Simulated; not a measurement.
# Te2Pt (Moncheite, P-3m1): phonons and vibrational spectra

Task: relax Te2Pt (Moncheite, P-3m1), then find its harmonic phonons.

Main program and level: unnamed code; DFT PBEsol, scalar-relativistic, plane waves, PAW; PAW set soft_1.

The experiments to compare with:

For PtTe2, trigonal 1T (small single crystal), “Transport properties of semimetallic transition metal dichalcogenides” (2018, arxiv:1807.08227) gives, by single-crystal X-ray diffraction: lattice constant a 4.0257 Å [measurement temperature not stated]; lattice constant c 5.2235 Å [measurement temperature not stated].

“Experimental evidence of type-II Dirac fermions in PtSe2” (2017, arxiv:1703.04242) reports for PtTe2, CdI2-type (1T), by Raman spectroscopy (self-flux grown single crystal, 300 K): Raman mode (Eg, in-plane Te vibration) 110 cm⁻¹; Raman mode (A1g, out-of-plane Te vibration) 157 cm⁻¹.

The database entry behind the starting cell differs from later determinations by our own check (about 0.4 % short, ideal inner coordinate), so it need not match the best structure at ambient conditions.

## Step 1: Starting point

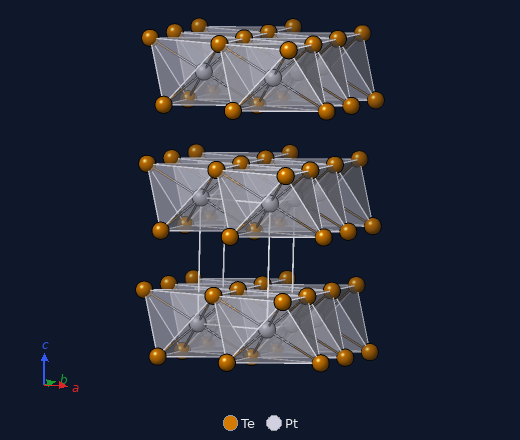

The starting structure, seen slightly off an axis (tellurium orange, platinum light grey). 1×2×2 cells are drawn. Some periodic images of atoms are drawn too.

## Step 2: Coarse relaxation

A rough relaxation comes first, because large forces or stress need no tight tolerances yet.

input.yaml

```yaml
crystal:
  lattice:
    - [4.01, 0.0, 0.0]
    - [-2.005, 3.4727618692, 0.0]
    - [0.0, 0.0, 5.201]
  atoms:
    - { symbol: Te, position: [0.3333333333, 0.6666666667, 0.25] }
    - { symbol: Te, position: [0.6666666667, 0.3333333333, 0.75] }
    - { symbol: Pt, position: [0.0, 0.0, 0.0] }
kpoints:
  mp_grid: { grid: [6, 6, 4] }
hamiltonian:
  xc: pbesol
  pseudopotentials: { kind: paw, paw: { folder: soft_1 }, xc_functional: pbe }
scf:
  occupations: { method: gaussian, width: 0.1 }
output:
  forces: true
  stress: true
  eigenvalues: true
relax:
  adjacent_minimum: "off"
  f_tol: 0.05
  max_steps: 80
  cell: { stress_tol: 0.5 }
```

Command:

```bash
> dft run input.yaml --threads 4 --pin off --max-ram 8192MiB --backend cpu --events-out ev --progress --plain --runs-dir out
```

Numbers of over 12 decimals in the logs are rounded to 6 here.

Log:

```text
The last accepted step is kept in <dir> (removed where the run ends without a failure and the disk answers)
Engine: dft, x86_64-unknown-linux-gnu
Pseudopotentials: kind: paw
Pseudopotential: Te, paw, valence charge 16, recommended cutoff 420 eV (normal), soft_1/Te.paw
Pseudopotential: Pt, paw, valence charge 18, recommended cutoff 420 eV (normal), soft_1/Pt.paw
Functional definition: PBEsol
  exchange = pbesol_x
  correlation = pbesol_c
Crystal: 3 atoms, lattice volume = 72.428 Å³
[...]
--- Relaxed structure (4 steps of the walk, 3 accepted, 1 SCFs on fresh bases) ---
  F+E_penalty+E_count = -26189.81692295 eV   max|allowed force component| = 1.850e-2 eV/Å   (the final SCF, on the basis selected at the relaxed cell)
  cell:  # Å, volume = 73.1003 Å³
    - [4.038051, 0, 0]
    - [-2.019025, 3.497054, 2.961696582653912e-19]
    - [0, 4.435600397209366e-19, 5.176604]
  atoms:
    - { symbol: Te, position: [0.333333, 0.666667, 0.261000] }
    - { symbol: Te, position: [0.666667, 0.333333, 0.739000] }
    - { symbol: Pt, position: [0, 0, 0] }
[key lines of the parts left out:]
P = ⅓ Tr σ = -0.0708 GPa (-0.708 kbar)
```

Elapsed: 11 s, on 4 threads of AMD EPYC (Zen 3), shared host; peak memory 0.42 GiB.

Relaxation path:

| step | energy less that of the first step (eV) | largest force component (eV/Å) | pressure (GPa) | volume (Å³) |
| --- | --- | --- | --- | --- |
| 1 | 0.0000 | 0.7887 | 4.01 | 72.43 |
| 2 | 0.1580 | 1.2667 | -4.81 | 73.59 |
| 3 | -0.0484 | 0.1979 | -0.95 | 73.41 |
| 4 | -0.0522 | 0.0184 | -0.07 | 73.10 |
| 5 | -0.0524 | 0.0185 | -0.07 | 73.10 |

The log counts 1 steps on a newly chosen plane-wave basis, not all of them marked here; energy and pressure can jump at such steps. Relaxation step 2 was tried and not accepted.

The run keeps the 12 symmetry operations that it works with, so distortions that break them were not tested.

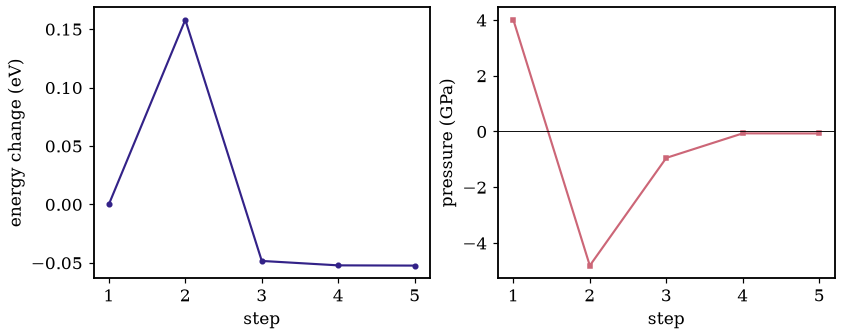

Energy and pressure along the relaxation.

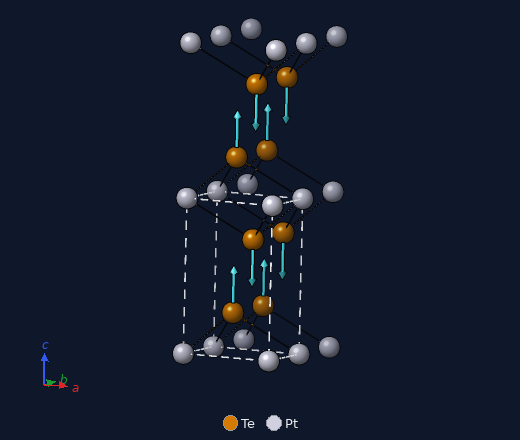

Displacements in the relaxation, exaggerated, measured against the changing cell; the longest in the cell stands for 0.06 Å. Bonds to atoms that aren't drawn are left out. 1×2×2 cells are drawn. Some periodic images of atoms are drawn too.

| conventional cell, symmetrised | before | after | change |
| --- | --- | --- | --- |
| a (Å) | 4.010 | 4.038 | +0.7 % |
| b (Å) | 4.010 | 4.038 | +0.7 % |
| c (Å) | 5.201 | 5.177 | -0.5 % |
| volume (Å³/atom) | 24.14 | 24.37 | +0.9 % |

The atoms that moved most (Å, as changes of fractional coordinates times the final cell):

```csv
atom,dx,dy,dz,length
Te2,0.000,0.000,-0.057,0.057
Te1,0.000,0.000,0.057,0.057
```

The relaxed structure:

```
Te Pt
1.0
     4.03805    0.00000    0.00000
    -2.01903    3.49705    0.00000
     0.00000    0.00000    5.17660
Te Pt
2 1
Cartesian
  0.0000 2.3314 1.3511
  2.0190 1.1657 3.8255
  0.0000 0.0000 0.0000
```

This step gave:

```
pressure          : -0.07081 GPa
volume per atom   : 24.37 Å³
gap on the k-mesh : 0 eV
```

In this step the volume went from 24.14 to 24.37 Å³/atom.

## Step 3: Bringing the structure to rest

Harmonic phonons are second derivatives at a point where the forces vanish, and they are wanted at zero stress, so atoms and cell are relaxed first.

input.yaml, the sections that differ from step 2:

```yaml
crystal:
  lattice:
    - [4.0380505046, 0.0, 0.0]
    - [-2.0190252523, 3.4970543187, 0.0]
    - [0.0, 0.0, 5.1766039867]
  atoms:
    - { symbol: Te, position: [0.3333333333, 0.6666666667, 0.2609995097] }
    - { symbol: Te, position: [0.6666666667, 0.3333333333, 0.7390004903] }
    - { symbol: Pt, position: [0.0, 0.0, 0.0] }
kpoints:
  mp_grid: { grid: [15, 15, 10] }
output:
  forces: true
  stress: true
  eigenvalues: true
  write_density: true
  write_potential: true
  elf: true
  volumetric_format: npy
relax:
  adjacent_minimum: "off"
  f_tol: 0.005
  max_steps: 80
  cell: { stress_tol: 0.05 }
# hamiltonian, scf: as in step 2
```

Log:

```text
[...]
Crystal: 3 atoms, lattice volume = 73.100 Å³
Basis set: ecut = 420 eV, 1409 PW (Γ), exchange–correlation on 54×54×72 points (8 copies of the dense FFT grid, shifted against one another)
Bands: 30, of which v1, the nominal top of the filled ones, is band 25 counted from 1 (24 counted from 0)
Symmetry: 12 space group operations
[...]
k-points: 238 of 2250
[...]
SCF iter   1: F=—  HF=-26190.867645 eV  |F-HF|=—  |Δ(HF+E_count)|=         —  Δρ=7.90e-2  dr2=6.09e0  ethr=3.10e-3  ⟨swp⟩=7.6  Hψ=33175  notcnv=0
[...]
SCF iter   5: F=—  HF=-26189.817790 eV  |F-HF|=—  |Δ(HF+E_count)|=   4.35e-6  Δρ=2.18e-4  dr2=6.19e-5  ethr=8.79e-7  ⟨swp⟩=2.9  Hψ=12622  notcnv=0  defer=149
[...]
SCF iter   2: F=—  HF=-26189.818426 eV  |F-HF|=—  |Δ(HF+E_count)|=   3.77e-6  Δρ=6.34e-6  dr2=5.65e-9  ethr=4.27e-11  ⟨swp⟩=3.0  Hψ=15156  notcnv=0
[...]
SCF iter   5: F=-26189.818426 eV  HF=-26189.818426 eV  |F-HF|=7.28e-12  |Δ(HF+E_count)|=  1.46e-11  Δρ=7.48e-8  dr2=4.30e-12  ethr=1.00e-12  ⟨swp⟩=6.0  Hψ=30254  notcnv=0
SCF 5 converged in 5 iterations: F = -26189.818426 eV  dr2 = 4.30e-12
relax step   5: F+E_penalty+E_count = -26189.81842604 eV  Δ(F+E_penalty+E_count) = +9.629e-5 eV  max|allowed force component| = 3.331e-4 eV/Å  Δτ_max = 0.0000 Å  P = -0.008 GPa  Ω = 72.780 Å³  stress off target by 9.03e-3 GPa  SCF on the basis re-selected at this cell (its energy is not comparable with the rows above)  (5 SCF iters)
basis re-selected at this cell: Δ(F+E_penalty+E_count) = +9.629e-5 eV, ΔP = +0.000 GPa vs the last step (what re-selecting the basis moved, of the pressure what is left beyond the Pulay correction that the steps carried, after the strain that the cell walked since its last selection, with what the two solves' SCF thresholds leave and, on support functions, any second-order correction that the steps lacked; it is no measure of the basis error at this ecutwfc). The dense FFT grid was sized anew with the basis: this SCF ran on 30×30×36 points, the steps before it on 27×27×36, so part of this shift can come from that change (see relax.cell in the input reference). [rest of the remark cut]
SCF converged after 5 iterations
Free energy (F): -26189.818426 eV
[...]
Internal energy: -26189.811299 eV  (E = F + TS)
E sigma→0 (E₀):  -26189.814862 eV
Entropy (-TS):   -0.007127 eV (-2.376 meV/atom)
Fermi energy:    13.760788 eV
[...]
--- Forces (eV/Å), atoms counted from 1 ---
  atom   1  Te    -0.00000000    -0.00000000    -0.00033309
  atom   2  Te     0.00000000     0.00000000     0.00033309
  atom   3  Pt    -0.00000000     0.00000000     0.00000000
  max |Σ_I F_I| component: 2.31e-18 eV/Å
--- Stress (GPa, compression-positive) ---
       -0.007303       0.000000       0.000000
        0.000000      -0.007303      -0.000000
        0.000000      -0.000000      -0.009030
  P = ⅓ Tr σ = -0.0079 GPa (-0.079 kbar)
--- Band table (eV; the first three rows and the last of 238) ---
  k-point 0: bands = [... 21 lower, 11.1108, 13.2696, 13.2696, 14.6687, 14.6687, 15.3565, 16.3011, 17.9247, ... 1 higher]
  k-point 1: bands = [... 21 lower, 11.1231, 13.1645, 13.1645, 14.8108, 14.8108, 15.0385, 16.3934, 18.1595, ... 1 higher]
  k-point 2: bands = [... 21 lower, 11.1610, 12.9410, 12.9410, 14.3277, 15.1437, 15.1437, 16.6710, 18.6261, ... 1 higher]
  k-point 237: bands = [... 21 lower, 9.7532, 10.2994, 11.0768, 11.0768, 16.3659, 16.3659, 19.6068, 20.5822, ... 1 higher]
--- Relaxed structure (4 steps of the walk, 3 accepted, 1 SCFs on fresh bases) ---
[...]
cell:  # Å, volume = 72.7795 Å³
    - [4.044230, 0.0, -1.762780183983595e-18]
    - [-2.022115, 3.502406, 8.813900919917971e-19]
    - [-2.2598070325650924e-18, 0, 5.138150]
  atoms:
    - { symbol: Te, position: [0.333333, 0.666667, 0.262034] }
    - { symbol: Te, position: [0.666667, 0.333333, 0.737966] }
    - { symbol: Pt, position: [0, 0, 0.0] }
```

Wall time 63 s (4 threads); peak memory 0.72 GiB; 3.9 min of CPU time.

Relaxation path:

```
step  energy less that of the first step (eV)  largest force component (eV/Å)  pressure (GPa)  volume (Å³)
   1                                   0.0000                          0.0050           -0.07        73.10
   2                                  -0.0006                          0.0291            0.08        72.57
   3                                   0.0007                          0.0870            0.04        72.89
   4                                  -0.0007                          0.0004           -0.01        72.78
  5*                                  -0.0006                          0.0003           -0.01        72.78
```

Relaxation steps marked * repeat the geometry before them on a plane-wave basis chosen anew for their cell, so energy and pressure can jump there. Relaxation step 3 was tried and not accepted.

The run keeps the 12 symmetry operations that it works with, so distortions that break them were not tested.

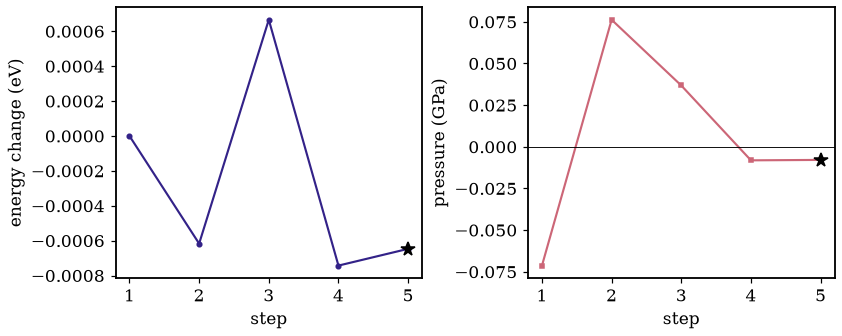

Energy and pressure along the relaxation. Stars mark steps on a basis chosen anew.

```
conventional cell, symmetrised  before  after  change
                         a (Å)   4.038  4.044  +0.2 %
                         b (Å)   4.038  4.044  +0.2 %
                         c (Å)   5.177  5.138  -0.7 %
              volume (Å³/atom)   24.37  24.26  -0.4 %
```

Final coordinates:

```xyz
3
Lattice="4.0442 0.0000 0.0000 -2.0221 3.5024 0.0000 0.0000 0.0000 5.1381" Properties=species:S:1:pos:R:3 pbc="T T T"
Te    0.0000    2.3349    1.3464
Te    2.0221    1.1675    3.7918
Pt    0.0000    0.0000    0.0000
```

This step gave:

- pressure: -0.007879 GPa
- volume per atom: 24.26 Å³

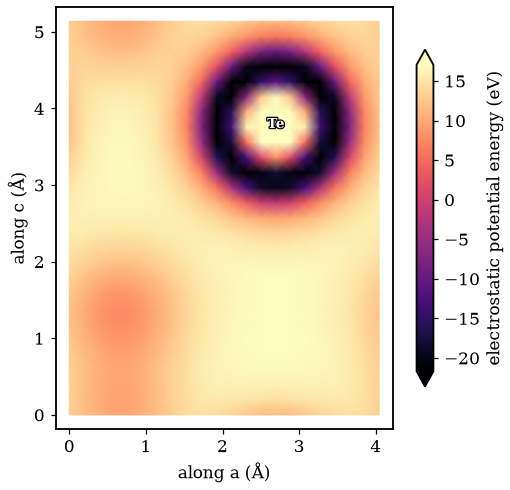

Electrostatic potential energy in the ac plane at fractional y = 0.333, with atoms of Te within 0.2 Å of it. With pseudopotentials it is smooth inside the atoms' cores, unlike the true potential.

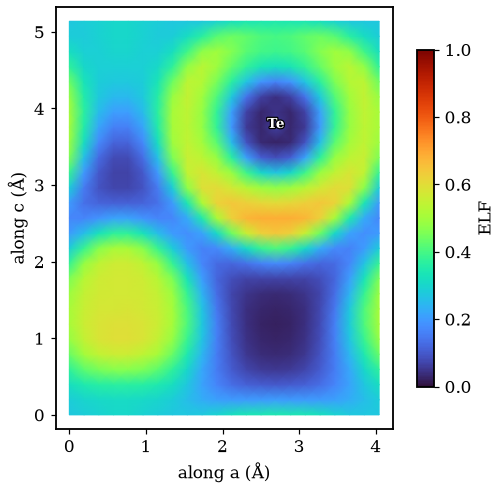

ELF in the ac plane at fractional y = 0.333, with atoms of Te within 0.2 Å of it. It is the smooth field of the valence electrons, not physical close to the nuclei.

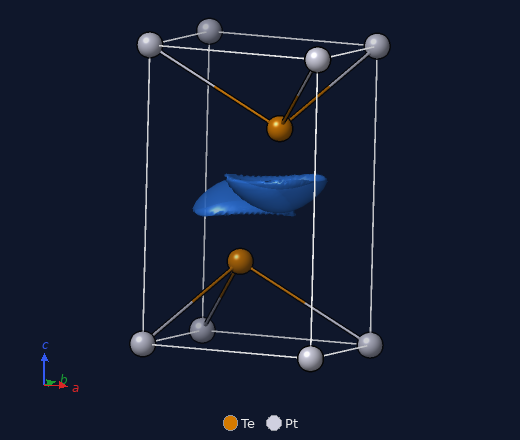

Surface of ELF = 0.61. Bonds to atoms that aren't drawn are left out.

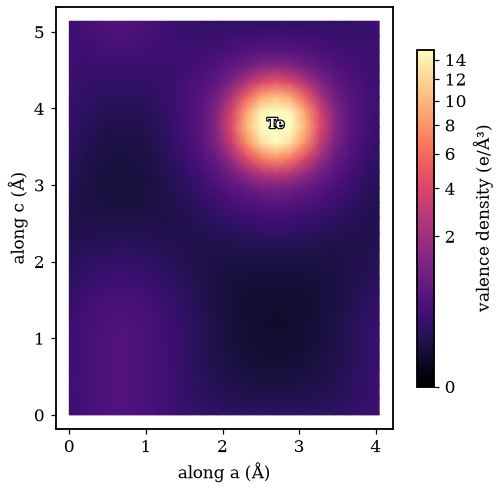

Valence density in the ac plane at fractional y = 0.333, with atoms of Te within 0.2 Å of it. It is the smooth field of the valence electrons, not physical close to the nuclei. The colour scale is stretched toward low values.

In this step the volume went from 24.37 to 24.26 Å³/atom.

## Step 4: Relaxing to small forces for the phonons

Phonons need a cell at rest on their own settings, so the relaxation is repeated with tight tolerances on forces and stress, using the mesh and the filling of the phonon run that follows.

input.yaml, the sections that differ from step 3:

```yaml
crystal:
  lattice:
    - [4.044230411, 0.0, 0.0]
    - [-2.0221152055, 3.5024062747, 0.0]
    - [0.0, 0.0, 5.1381498189]
  atoms:
    - { symbol: Te, position: [0.3333333333, 0.6666666667, 0.2620343794] }
    - { symbol: Te, position: [0.6666666667, 0.3333333333, 0.7379656206] }
    - { symbol: Pt, position: [0.0, 0.0, 0.0] }
scf:
  occupations: { method: methfessel_paxton, width: 0.2 }
output:
  forces: true
  stress: true
  eigenvalues: true
relax:
  adjacent_minimum: "off"
  f_tol: 0.001
  max_steps: 60
  cell: { stress_tol: 0.01 }
# kpoints, hamiltonian: as in step 3
```

Log:

```text
[...]
Crystal: 3 atoms, lattice volume = 72.780 Å³
Basis set: ecut = 420 eV, 1409 PW (Γ), exchange–correlation on 60×60×72 points (8 copies of the dense FFT grid, shifted against one another)
Bands: 30, of which v1, the nominal top of the filled ones, is band 25 counted from 1 (24 counted from 0)
Symmetry: 12 space group operations
[...]
k-points: 238 of 2250
[...]
--- Relaxed structure (3 steps of the walk, 2 accepted, 1 SCFs on fresh bases) ---
[...]
cell:  # Å, volume = 72.7819 Å³
    - [4.044282, 0, 0]
    - [-2.022141, 3.502451, 0]
    - [0, 0, 5.138184]
  atoms:
    - { symbol: Te, position: [0.333333, 0.666667, 0.261961] }
    - { symbol: Te, position: [0.666667, 0.333333, 0.738039] }
    - { symbol: Pt, position: [0, 0, 0] }
[key lines of the parts left out:]
SCF converged after 8 iterations
Free energy (F): -26189.815504 eV
Fermi energy:    13.763599 eV
P = ⅓ Tr σ = -0.0002 GPa (-0.002 kbar)
```

Wall time 54 s (4 threads); peak memory 0.72 GiB.

Little changed from the start: no atom moved by 0.005 Å and no cell edge by 0.1 %.

Numbers from this step:

```yaml
pressure: -1.96e-4 GPa
```

The largest force component left is 0.012 meV/Å and the pressure is 0.000 GPa, within the tolerances set. The cell now holds 24.26 Å³/atom.

(Continued in part 2 of 2.)

[Logs are printed without paths, hosts, clocks, repeated set-up lines and the standing remarks that a program may print on its own settings, such as how far it seeks lower states.]

[Hosts, paths, dates, database ids (printed as entryN), source tags and the programs' standing remarks are cut or masked in the printed files.]
